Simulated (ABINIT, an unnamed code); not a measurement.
## A GW run on CaO (P6_3/mmc) in ABINIT, with inputs changed

Aim: change inputs of a GW run on CaO (P6_3/mmc) and see what moves.

Program: ABINIT 10.8.3. Level of theory: LDA and many-body steps on it, plane waves. Results are calculated unless marked as measured.

### Step 1. The structure

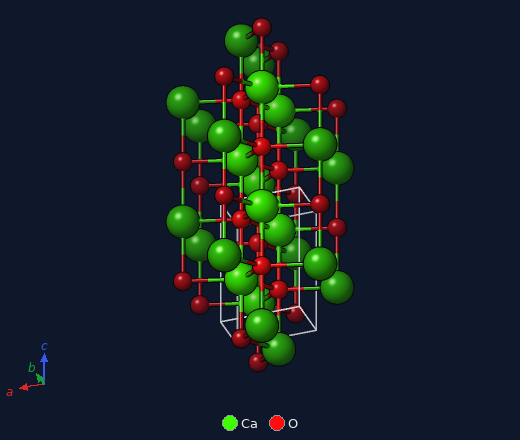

Start, viewed from a free direction; calcium green, oxygen red. 1×2×2 cells are drawn. Some periodic images of atoms are drawn too.

The cell and positions are those that the Materials Project relaxed with its own functionals (PBE, PBE+U or r2SCAN), kept fixed. This is not the form that CaO usually takes at ambient conditions.

### Step 2. Screening, 3×3×2 mesh, 59 bands, screening to 114.3 eV

This step: ABINIT 10.8.3; RPA screening on LDA, plane waves, norm-conserving pseudopotentials.

The RPA dielectric matrix is built and inverted for each q.

Input file run.abi:

```
acell 3*1.0 Angstrom
rprim 
  3.991975824494 -0.000000000024 0.000000000000
  -1.995987912227 3.457152475317 0.000000000000
  0.000000000000 0.000000000000 4.784840010000
ntypat 2
znucl 20 8
natom 4
typat 1 1 2 2
xred 
  0.333333333333 0.666666666667 0.750000000000
  0.666666666667 0.333333333333 0.250000000000
  0.333333333333 0.666666666667 0.250000000000
  0.666666666667 0.333333333333 0.750000000000
pp_dirpath "pseudos"
pseudos "Ca.upf, O.upf"
ecut 36
ngkpt 3 3 2
nshiftk 1
shiftk 0 0 0
kptopt 1
chksymbreak 0
istwfk *1
occopt 1
irdwfk 1
optdriver 3
nband 59
ecuteps 4.2
inclvkb 2
awtr 1
symchi 1
indata_prefix "in"
outdata_prefix "out"
tmpdata_prefix "tmp"
```

Command:

```
> OMP_NUM_THREADS=1 mpirun -n 4 abinit run.abi > log
```

The log of the run:

```text
.Version 10.8.3 of ABINIT. v10.8.2 released Aug 2026.

 Symmetries : space group P6_3/m m c (#194); Bravais hP (primitive hexag.)
[... echo of the input left out ...]
== DATASET  1 ==================================================================
-   mpi_nproc: 4, omp_nthreads: 1 (-1 if OMP is not activated)

--- !DatasetInfo
iteration_state: {dtset: 1, }
dimensions: {natom: 4, nkpt: 6, mband: 59, nsppol: 1, nspinor: 1, nspden: 1, mpw: 4632, }
cutoff_energies: {ecut:  36.0, pawecutdg:  -1.0, }
electrons: {nelect:   3.20000000E+01, charge:   0.00000000E+00, occopt:   1.00000000E+00, tsmear:   1.00000000E-02, }

 SCREENING: Calculation of the susceptibility and dielectric matrices

 Based on a program developped by R.W. Godby, V. Olevano, G. Onida, and L. Reining.
 Incorporated in ABINIT by V. Olevano, G.-M. Rignanese, and M. Torrent.
.Using double precision arithmetic ; gwpc =  8

[... cell and pseudopotentials left out ...]
--------------------------------------------------------------------------------

 ==== K-mesh for the wavefunctions ====
 Number of points in the irreducible wedge :     6
[... list of points left out ...]
 Together with 24 symmetry operations and time-reversal symmetry
 yields    18 points in the full Brillouin Zone.

 ==== Q-mesh for the screening function ====
 Number of points in the irreducible wedge :     6
[... list of points left out ...]
 Together with 24 symmetry operations and time-reversal symmetry
 yields    18 points in the full Brillouin Zone.

 setmesh: FFT mesh size selected  =    24x   24x   36
          total number of points  =        20736

 vcoul_init : cutoff-mode = AUXILIARY_FUNCTION
 q-points for optical limit:   1
     1)      0.000010    0.000020    0.000030

- screening: taking advantage of time-reversal symmetry
- Maximum band index for partially occupied states nbvw = 16
- Remaining bands to be divided among processors   nbcw = 43
- Number of bands treated by each node ~10

 Number of electrons calculated from density =   32.0000; Expected =   32.0000
 average of density, n =  0.071809
 r_s =    1.4925
 omega_plasma =   25.8491 [eV]

 calculating chi0 at frequencies [eV] :
  1    0.000000E+00    0.000000E+00
  2    0.000000E+00    2.584910E+01

--------------------------------------------------------------------------------
  q-point number  1        q = ( 0.000000, 0.000000, 0.000000) [r.l.u.]
--------------------------------------------------------------------------------
[... chi0 elements left out ...]
 For q-point:  0.000010 0.000020 0.000030
  dielectric constant =   3.4479
  dielectric constant without local fields =   3.8338

  Average fulfillment of the sum rule on Im[epsilon] for q-point    1 :     42.43  [%]
[... wings left out ...]
  q-point number  2        q = ( 0.333333, 0.000000, 0.000000) [r.l.u.]
--------------------------------------------------------------------------------
[... chi0 elements left out ...]
  Average fulfillment of the sum rule on Im[epsilon] for q-point    2 :     53.28  [%]

 [... 4 further q-points ...]
```

Wall time 8.1 s (4 MPI ranks of Arm Neoverse V2, shared host); peak memory 0.6 GiB.

Numbers from this step:

- ε∞ with local fields, on this mesh, along the program's q direction: 3.448
- the same without local fields: 3.834
- plasma frequency: 25.85 eV
- plane waves in the screening matrix: 177

Local fields lower ε∞ by 10 %. On a Γ-centred mesh this coarse the value itself is usually too large, while a short band sum pulls it down.

### Step 3. Base

The self-energy is evaluated for the states that the input lists, and the levels follow from it, in one-shot runs by the linearised quasiparticle equation.

This step: G0W0 on LDA, plane waves, norm-conserving pseudopotentials.

Changes to run.abi since step 2:

```diff
@@ -25,8 +25,15 @@
 irdwfk 1
-optdriver 3
+optdriver 4
 nband 59
+gwcalctyp 0
+ecutsigx 36
+symsigma 1
+nkptgw 1
+kptgw 
+  0.0000000000 0.0000000000 0.0000000000
+bdgw 
+  15 19
 ecuteps 4.2
-inclvkb 2
-awtr 1
-symchi 1
+irdscr 1
+ppmodel 1
 indata_prefix "in"
```

The log of the run:

```text
.Version 10.8.3 of ABINIT. v10.8.2 released Aug 2026.

 Symmetries : space group P6_3/m m c (#194); Bravais hP (primitive hexag.)
[... echo of the input left out ...]
== DATASET  1 ==================================================================
-   mpi_nproc: 4, omp_nthreads: 1 (-1 if OMP is not activated)

--- !DatasetInfo
iteration_state: {dtset: 1, }
dimensions: {natom: 4, nkpt: 6, mband: 59, nsppol: 1, nspinor: 1, nspden: 1, mpw: 4632, }
cutoff_energies: {ecut:  36.0, pawecutdg:  -1.0, }
electrons: {nelect:   3.20000000E+01, charge:   0.00000000E+00, occopt:   1.00000000E+00, tsmear:   1.00000000E-02, }

 SIGMA: Calculation of the GW corrections

 Based on a program developped by R.W. Godby, V. Olevano, G. Onida, and L. Reining.
 Incorporated in ABINIT by V. Olevano, G.-M. Rignanese, and M. Torrent.
.Using double precision arithmetic ; gwpc =  8

[... cell and pseudopotentials left out ...]
--------------------------------------------------------------------------------

 ==== K-mesh for the wavefunctions ====
 Number of points in the irreducible wedge :     6
[... list of points left out ...]
 Together with 24 symmetry operations and time-reversal symmetry
 yields    18 points in the full Brillouin Zone.

 ==== Q-mesh for screening function ====
 Number of points in the irreducible wedge :     6
[... list of points left out ...]
 Together with 24 symmetry operations and time-reversal symmetry
 yields    18 points in the full Brillouin Zone.

 vcoul_init : cutoff-mode = AUXILIARY_FUNCTION
 q-points for optical limit:   1
     1)      0.000010    0.000020    0.000030
 setmesh: FFT mesh size selected  =    36x   36x   50
          total number of points  =        64800

 Number of electrons calculated from density =   32.0000; Expected =   32.0000
 average of density, n =  0.071809
 r_s =    1.4925
 omega_plasma =   25.8491 [eV]

 === KS Band Gaps ===
  >>>> For spin  1
   Minimum direct gap =   3.0226 [eV], located at k-point      :   0.0000  0.0000  0.0000
   Fundamental gap    =   3.0226 [eV], Top of valence bands at :   0.0000  0.0000  0.0000
                                       Bottom of conduction at :   0.0000  0.0000  0.0000
 SIGMA fundamental parameters:
 PLASMON POLE MODEL  1
 number of plane-waves for SigmaX                 4603
 number of plane-waves for SigmaC and W            177
 number of plane-waves for wavefunctions          4603
 number of bands                                    59
 number of independent spin polarizations            1
 number of spinorial components                      1
 number of k-points in IBZ                           6
 number of q-points in IBZ                           6
 number of symmetry operations                      24
 number of k-points in BZ                           18
 number of q-points in BZ                           18
 number of frequencies for dSigma/dE                 9
 frequency step for dSigma/dE [eV]                0.25
 number of omega for Sigma on real axis              0
 max omega for Sigma on real axis  [eV]           0.00
 zcut for avoiding poles [eV]                     0.10

 EPSILON^-1 parameters (SCR file):
 dimension of the eps^-1 matrix on file            177
 dimension of the eps^-1 matrix used               177
 number of plane-waves for wavefunctions          4603
 number of bands                                    59
 number of q-points in IBZ                           6
 number of frequencies                               2
 number of real frequencies                          1
 number of imag frequencies                          1

 matrix elements of self-energy operator (all in [eV])

 Perturbative Calculation

--- !SelfEnergy_ee
iteration_state: {dtset: 1, }
kpoint     : [   0.000,    0.000,    0.000, ]
spin       : 1
KS_gap     :    3.023
QP_gap     :    4.544
Delta_QP_KS:    1.521
data: !SigmaeeData |
     Band     E0 <VxcDFT>   SigX SigC(E0)      Z dSigC/dE  Sig(E)    E-E0       E
       15   2.107 -17.717 -23.268   4.572   0.782  -0.278 -18.483  -0.766   1.340
       16   3.209 -19.263 -24.613   4.759   0.783  -0.277 -19.726  -0.463   2.746
       17   6.231  -8.815  -4.465  -3.109   0.853  -0.173  -7.757   1.058   7.290
       18   9.232 -13.968  -6.857  -3.703   0.838  -0.193 -11.112   2.856  12.088
       19   9.232 -13.968  -6.857  -3.703   0.838  -0.193 -11.112   2.856  12.088

== END DATASET(S) ==============================================================
================================================================================

 -outvars: echo values of variables after computation  --------
           etotal      0.0000000000E+00
            nband          59
             nkpt           6
          spgroup         194
 [... the other variables as echoed above ...]

 Calculation completed.
```

It took 2.8 s on 4 MPI ranks; peak memory 0.14 GiB.

This step gave:

```yaml
g0w0_gap_on_the_points_computed: 4.544 eV
starting_gap_on_the_mesh: 3.023 eV
k_of_the_valence_top: 0, 0, 0
k_of_the_conduction_bottom: 0, 0, 0
z_at_the_valence_top: 0.783
z_at_the_conduction_bottom: 0.853
least_direct_g0w0_gap_on_the_computed_points: 4.544 eV
```

The gap on the mesh goes from 3.02 eV to 4.54 eV, a correction of +1.52 eV.

### Step 4. Broadening of the poles

Changes to run.abi since step 3:

```diff
@@ -38,2 +38,3 @@
 ppmodel 1
+zcut 0.01 eV
 indata_prefix "in"
```

The log of the run:

```text
.Version 10.8.3 of ABINIT. v10.8.2 released Aug 2026.

 Symmetries : space group P6_3/m m c (#194); Bravais hP (primitive hexag.)
[... echo of the input left out ...]
== DATASET  1 ==================================================================
-   mpi_nproc: 4, omp_nthreads: 1 (-1 if OMP is not activated)

--- !DatasetInfo
iteration_state: {dtset: 1, }
dimensions: {natom: 4, nkpt: 6, mband: 59, nsppol: 1, nspinor: 1, nspden: 1, mpw: 4632, }
cutoff_energies: {ecut:  36.0, pawecutdg:  -1.0, }
electrons: {nelect:   3.20000000E+01, charge:   0.00000000E+00, occopt:   1.00000000E+00, tsmear:   1.00000000E-02, }

 SIGMA: Calculation of the GW corrections

 Based on a program developped by R.W. Godby, V. Olevano, G. Onida, and L. Reining.
 Incorporated in ABINIT by V. Olevano, G.-M. Rignanese, and M. Torrent.
.Using double precision arithmetic ; gwpc =  8

[... cell and pseudopotentials left out ...]
--------------------------------------------------------------------------------

 ==== K-mesh for the wavefunctions ====
 Number of points in the irreducible wedge :     6
[... list of points left out ...]
 Together with 24 symmetry operations and time-reversal symmetry
 yields    18 points in the full Brillouin Zone.

 ==== Q-mesh for screening function ====
 Number of points in the irreducible wedge :     6
[... list of points left out ...]
 Together with 24 symmetry operations and time-reversal symmetry
 yields    18 points in the full Brillouin Zone.

 vcoul_init : cutoff-mode = AUXILIARY_FUNCTION
 q-points for optical limit:   1
     1)      0.000010    0.000020    0.000030
 setmesh: FFT mesh size selected  =    36x   36x   50
          total number of points  =        64800

 Number of electrons calculated from density =   32.0000; Expected =   32.0000
[...]
number of q-points in IBZ                           6
 number of symmetry operations                      24
 number of k-points in BZ                           18
 number of q-points in BZ                           18
 number of frequencies for dSigma/dE                 9
 frequency step for dSigma/dE [eV]                0.25
 number of omega for Sigma on real axis              0
 max omega for Sigma on real axis  [eV]           0.00
 zcut for avoiding poles [eV]                     0.01

 EPSILON^-1 parameters (SCR file):
 dimension of the eps^-1 matrix on file            177
 dimension of the eps^-1 matrix used               177
 number of plane-waves for wavefunctions          4603
 number of bands                                    59
 number of q-points in IBZ                           6
 number of frequencies                               2
 number of real frequencies                          1
 number of imag frequencies                          1

 matrix elements of self-energy operator (all in [eV])

 Perturbative Calculation

--- !SelfEnergy_ee
iteration_state: {dtset: 1, }
kpoint     : [   0.000,    0.000,    0.000, ]
spin       : 1
KS_gap     :    3.023
QP_gap     :    4.544
Delta_QP_KS:    1.521
data: !SigmaeeData |
     Band     E0 <VxcDFT>   SigX SigC(E0)      Z dSigC/dE  Sig(E)    E-E0       E
       15   2.107 -17.717 -23.268   4.572   0.783  -0.277 -18.483  -0.767   1.340
       16   3.209 -19.263 -24.613   4.759   0.783  -0.277 -19.726  -0.463   2.746
       17   6.231  -8.815  -4.465  -3.109   0.853  -0.173  -7.757   1.058   7.290
       18   9.232 -13.968  -6.857  -3.703   0.838  -0.193 -11.113   2.856  12.088
       19   9.232 -13.968  -6.857  -3.703   0.838  -0.193 -11.113   2.856  12.088

== END DATASET(S) ==============================================================
================================================================================

 -outvars: echo values of variables after computation  --------
           etotal      0.0000000000E+00
            nband          59
             nkpt           6
          spgroup         194
 [... the other variables as echoed above ...]

 Calculation completed.
```

The job ended after 2.8 s (4 MPI ranks; peak memory 0.14 GiB).

Numbers from this step:

| Property | Result |
| --- | --- |
| G0W0 gap on the points computed | 4.544 eV |
| starting gap on the mesh | 3.023 eV |
| k of the valence top | 0, 0, 0 |
| k of the conduction bottom | 0, 0, 0 |
| Z at the valence top | 0.783 |
| Z at the conduction bottom | 0.853 |
| least direct G0W0 gap on the computed points | 4.544 eV |

Against G0W0 in ABINIT (3×3×2 mesh, 59 bands, screening to 114.3 eV, Godby-Needs plasmon pole), the gap moves by +0.000 eV.

### Step 5. Screening cutoff above the file's

Changes to run.abi since step 4:

```diff
@@ -35,6 +35,5 @@
   15 19
-ecuteps 4.2
+ecuteps 16.8
 irdscr 1
 ppmodel 1
-zcut 0.01 eV
 indata_prefix "in"
```

The log of the run:

```text
.Version 10.8.3 of ABINIT. v10.8.2 released Aug 2026.

 Symmetries : space group P6_3/m m c (#194); Bravais hP (primitive hexag.)
[... echo of the input left out ...]
== DATASET  1 ==================================================================
-   mpi_nproc: 4, omp_nthreads: 1 (-1 if OMP is not activated)

--- !DatasetInfo
iteration_state: {dtset: 1, }
dimensions: {natom: 4, nkpt: 6, mband: 59, nsppol: 1, nspinor: 1, nspden: 1, mpw: 4632, }
cutoff_energies: {ecut:  36.0, pawecutdg:  -1.0, }
electrons: {nelect:   3.20000000E+01, charge:   0.00000000E+00, occopt:   1.00000000E+00, tsmear:   1.00000000E-02, }

 SIGMA: Calculation of the GW corrections

 Based on a program developped by R.W. Godby, V. Olevano, G. Onida, and L. Reining.
 Incorporated in ABINIT by V. Olevano, G.-M. Rignanese, and M. Torrent.
.Using double precision arithmetic ; gwpc =  8

[... cell and pseudopotentials left out ...]
--------------------------------------------------------------------------------

 ==== K-mesh for the wavefunctions ====
 Number of points in the irreducible wedge :     6
[... list of points left out ...]
 Together with 24 symmetry operations and time-reversal symmetry
 yields    18 points in the full Brillouin Zone.

 ==== Q-mesh for screening function ====
 Number of points in the irreducible wedge :     6
[... list of points left out ...]
 Together with 24 symmetry operations and time-reversal symmetry
 yields    18 points in the full Brillouin Zone.

 vcoul_init : cutoff-mode = AUXILIARY_FUNCTION
 q-points for optical limit:   1
     1)      0.000010    0.000020    0.000030
 setmesh: FFT mesh size selected  =    36x   36x   50
          total number of points  =        64800

 Number of electrons calculated from density =   32.0000; Expected =   32.0000
[...]
number of q-points in IBZ                           6
 number of symmetry operations                      24
 number of k-points in BZ                           18
 number of q-points in BZ                           18
 number of frequencies for dSigma/dE                 9
 frequency step for dSigma/dE [eV]                0.25
 number of omega for Sigma on real axis              0
 max omega for Sigma on real axis  [eV]           0.00
 zcut for avoiding poles [eV]                     0.10

 EPSILON^-1 parameters (SCR file):
 dimension of the eps^-1 matrix on file            177
 dimension of the eps^-1 matrix used               177
 number of plane-waves for wavefunctions          4603
 number of bands                                    59
 number of q-points in IBZ                           6
 number of frequencies                               2
 number of real frequencies                          1
 number of imag frequencies                          1

 matrix elements of self-energy operator (all in [eV])

 Perturbative Calculation

--- !SelfEnergy_ee
iteration_state: {dtset: 1, }
kpoint     : [   0.000,    0.000,    0.000, ]
spin       : 1
KS_gap     :    3.023
QP_gap     :    4.544
Delta_QP_KS:    1.521
data: !SigmaeeData |
     Band     E0 <VxcDFT>   SigX SigC(E0)      Z dSigC/dE  Sig(E)    E-E0       E
       15   2.107 -17.717 -23.268   4.572   0.782  -0.278 -18.483  -0.766   1.340
       16   3.209 -19.263 -24.613   4.759   0.783  -0.277 -19.726  -0.463   2.746
       17   6.231  -8.815  -4.465  -3.109   0.853  -0.173  -7.757   1.058   7.290
       18   9.232 -13.968  -6.857  -3.703   0.838  -0.193 -11.112   2.856  12.088
       19   9.232 -13.968  -6.857  -3.703   0.838  -0.193 -11.112   2.856  12.088

== END DATASET(S) ==============================================================
================================================================================

 -outvars: echo values of variables after computation  --------
           etotal      0.0000000000E+00
            nband          59
             nkpt           6
          spgroup         194
 [... the other variables as echoed above ...]

 Calculation completed.
```

Elapsed: 2.8 s, on 4 MPI ranks; peak memory 0.14 GiB; 11 s of CPU time.

The run ended normally, though the input holds a fault or crude settings.

The fault put into this input: screening cutoff above the file's. It printed a gap of 4.54 eV, the value of the sound run: the program fell back on what its files hold, so an unchanged gap is no proof of convergence.

### Step 6. Side by side

Times are wall times on 4 MPI ranks of Arm Neoverse V2, shared host, good to a factor of about two. A run's time includes the screening step that it read.

| run | mesh | bands | screening cutoff (eV) | DFT gap (eV) | gap on the mesh (eV) | direct (eV) | ε∞ used | time |
| --- | --- | --- | --- | --- | --- | --- | --- | --- |
| base | 3×3×2 | 59 | 114.3 | 3.023 | 4.544 | 4.544 | 3.45 | 11 s |
| broadening of the poles | 3×3×2 | 59 | 114.3 | 3.023 | 4.544 | 4.544 | 3.45 | 11 s |

### Step 7. Outcome

| Property | Result |
| --- | --- |
| base | 4.544 eV |
| broadening of the poles | 4.544 eV |
| known limits | not at the basis limit; coarse k mesh |

In words: Broadening of the poles: no change against base (keys changed: zcut). Bands and cutoff are finite, so the gap is not at the basis limit. The miss can reach some tenths of an eV and take either sign; the mesh is an error of its own. In the G0W0 runs levels were corrected at 1 k point alone, so a gap called «on the mesh» is the least over those, and an edge elsewhere would be missed. The 3×3×2 mesh is coarse for this cell, which bears on the long-range parts of exchange and screening.

[Paths, hosts, dates, memory and timing lines, banners, echoed tables and standing remarks are left out of the program output.]

[Logs are printed without paths, hosts, clocks, repeated set-up lines and the standing remarks that a program may print on its own settings, such as how far it seeks lower states.]

[Runs of the session that timed out or met a known fault of the program may be left out.]

[Hosts, paths, dates, database ids (printed as entryN), source tags and the programs' standing remarks are cut or masked in the printed files.]

[G0W0 gaps are taken among the corrected bands and points alone; a level outside them can change the order at an edge.]

[Where the unnamed code stands beside ABINIT at settings called matched, ABINIT's density can come from a denser mesh and the files from another edition; pairs whose starting gaps differed by over 0.03 eV were left out, so agreement reads better than it is.]
